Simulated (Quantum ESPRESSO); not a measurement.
# Phonon dispersion of W

Tungsten (W, space group Im3̄m, No. 229), a = 3.183 Å. The plot shows phonons computed with PBE in Quantum ESPRESSO by linear response on a 4 × 4 × 4 mesh of wavevectors (a plane-wave cutoff of 1102 eV and 16 × 16 × 16 k-points), at the computed lattice constants.

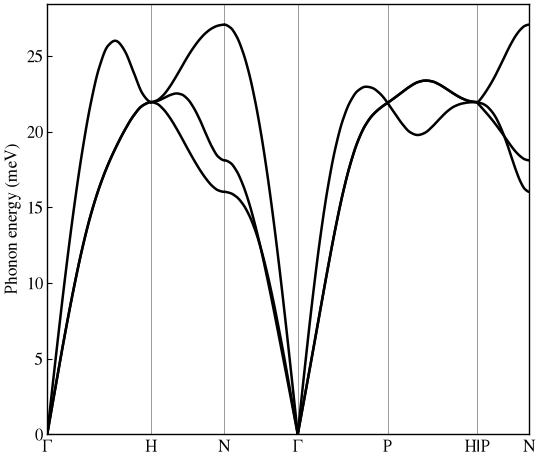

There is one atom in the primitive cell, so all three branches are acoustic. On the lines shown the spectrum ends at 27.1 meV, at N. Along Γ–H, for example, the two lowest branches coincide: they are the transverse acoustic pair, which reaches 21.9 meV at H. The slopes of the acoustic branches next to Γ give speeds of sound towards H of 3.0 km/s for the two transverse waves and 4.8 km/s for the longitudinal one.

```
point  frequencies (meV)
    Γ           0.0 (3×)
    H          21.9 (3×)
    N   16.0, 18.1, 27.1
    P          21.9 (3×)
```

Measured cost of this study's runs, whether or not they are used above (PBE, W, 1 atom, k-mesh 16×16×16, cutoff 81 Ry), on shared hosts:

| program | run | q-mesh | hardware | wall time |
| --- | --- | --- | --- | --- |
| Quantum ESPRESSO's pw.x | SCF | – | 4 MPI ranks of Arm Neoverse V1 | 10 s |
| Quantum ESPRESSO's ph.x | phonons by linear response | 4×4×4 | 4 MPI ranks of Arm Neoverse V1 | 53 min |
| Quantum ESPRESSO's matdyn.x | phonon dispersion | 4×4×4 | 1 thread of Arm Neoverse V1 | 0.46 s |

Each time is that of one step. Some steps read the files of earlier runs, which need not all be listed here.

[This study's Quantum ESPRESSO runs used version 7.5.]
